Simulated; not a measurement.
**Single-point calculation of CH8OSi2**

The run: single-point calculation of CH8OSi2. Method and program: RKS PBE0-D4/def2-TZVPP.

The geometry is the product side of a reaction. The reaction was set up to form O2–H4 and to break Si1–O2 and C3–H4 (atoms counted from 1 in the order of the input); sticks are drawn by distance alone. The geometry comes from this level: PBE0-D4/def2-TZVP.

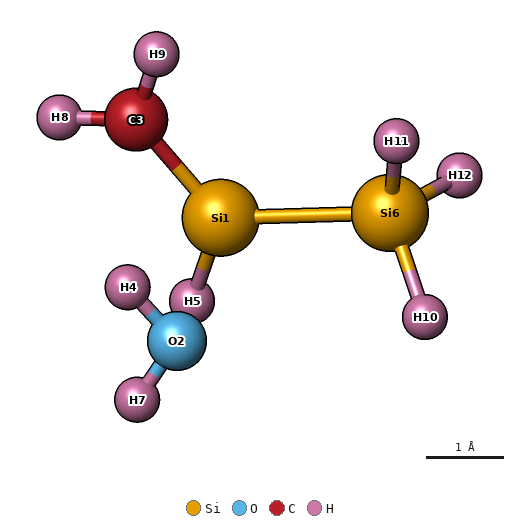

Fig. 1: The structure (ball-and-stick view, seen at a tilt; atoms are numbered from 1 in the order of the input).

Key numbers

| quantity | value |
| --- | --- |
| outcome | converged |
| total energy | −18959.9906 eV |
| mean-field energy | −18959.7713 eV |
| dispersion energy | −0.2193 eV |
| SCF solution under orbital rotations | stable |
| HOMO | −6.01 eV |
| LUMO | −0.80 eV |
| hardware | 4 threads of Arm Neoverse V2, 23 GiB of memory available, shared host |
| wall time | 2.7 s (CPU time 9.8 s) |
| peak memory | 0.61 GiB |

The input
```yaml
crystal:
  periodic: [false, false, false]
  atoms:
    - {symbol: Si, position_ang: [-0.258830, 0.170972, -0.750806]}
    - {symbol: O, position_ang: [0.243420, 1.569304, 1.320927]}
    - {symbol: C, position_ang: [1.281239, 0.100001, -1.489155]}
    - {symbol: H, position_ang: [1.126311, 1.558243, 0.927395]}
    - {symbol: H, position_ang: [-1.218259, 1.228760, -1.158067]}
    - {symbol: Si, position_ang: [-1.052399, -1.527169, 0.621651]}
    - {symbol: H, position_ang: [-0.061822, 2.480009, 1.256638]}
    - {symbol: H, position_ang: [1.621837, 0.836478, -2.208925]}
    - {symbol: H, position_ang: [1.978906, -0.702191, -1.276192]}
    - {symbol: H, position_ang: [-1.853315, -0.969224, 1.742311]}
    - {symbol: H, position_ang: [0.107336, -2.282290, 1.164909]}
    - {symbol: H, position_ang: [-1.914423, -2.462993, -0.150485]}
basis:
  gaussian: {orbitals: def2-TZVPP}
hamiltonian: {xc: pbe0, dispersion: d4}
output: {orbitals: {seedname: orbitals}}
```

Command:
```bash
dft run in.yaml --threads 4 --pin off --events-out ev --progress --plain --max-ram 9574MiB
```

The program's output
```
Functional definition: PBE0
  name "PBE0"
  cite "Adamo & Barone, J. Chem. Phys. 110, 6158 (1999) doi:10.1063/1.478522"
  cite "Perdew, Burke & Ernzerhof, Phys. Rev. Lett. 77, 3865 (1996) doi:10.1103/PhysRevLett.77.3865"
  parent pbe
  parameter a = 0.25
  parameter kappa = 0.804
  parameter beta = 0.06672455060314922
  exchange = (1 - a)*pbe_x(kappa = kappa, mu = beta*pi^2/3) + a*exact_x
  correlation = pbe_c(beta = beta)
1385 factors; their error is unknown
mean field evaluation 1: about -18948.5062 eV, gradient 7.3e1 eV
mean field evaluation 2: about -18928.1754 eV, gradient 1.0e2 eV
mean field evaluation 4: about -18959.4499 eV, gradient 1.2e1 eV
mean field evaluation 8: about -18959.7353 eV, gradient 1.3e-1 eV
mean field evaluation 16: about -18959.7713 eV, gradient 5.9e-5 eV
mean field -18959.77126731 eV, -696.7587426791 hartree, gradient 5.9e-5 eV, S^2 0.000000; 0 other end points of the search recorded, 0 dependent functions left out
reference -18959.77130299 eV, -696.7587439904 hartree; 25, 25 occupied and 233, 233 virtual orbitals, 1385 factors
Total energy: -18959.99064869 eV, -696.7668047963 hartree
```

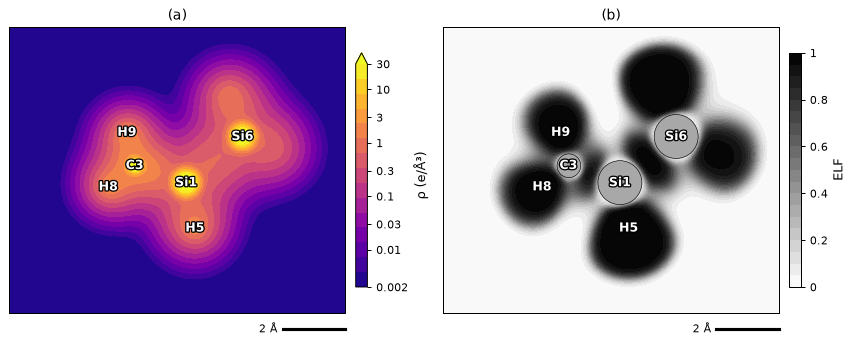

Fig. 2: (a) total electron density; (b) electron localisation function on the plane of atoms Si1, C3 and H9. Grey discs, where drawn, cover atomic cores.

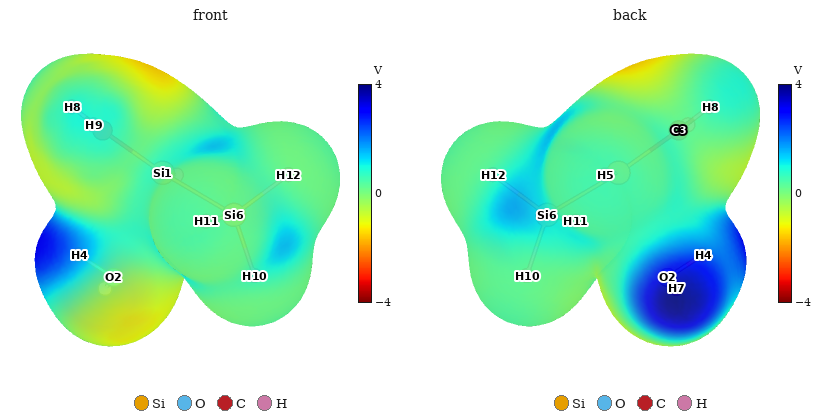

Fig. 3: The molecular electrostatic potential painted on the density surface at 0.004 e/bohr³, seen at a tilt and from behind; the colour scale runs from red (negative) to blue (positive).

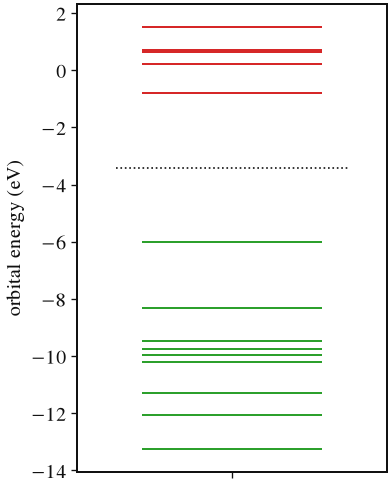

Fig. 4: Orbital energies near the frontier; the dotted line parts filled from empty levels, and levels within 0.02 eV of each other stand side by side. Highest filled −6.01 eV, lowest empty −0.80 eV, 5.21 eV apart.
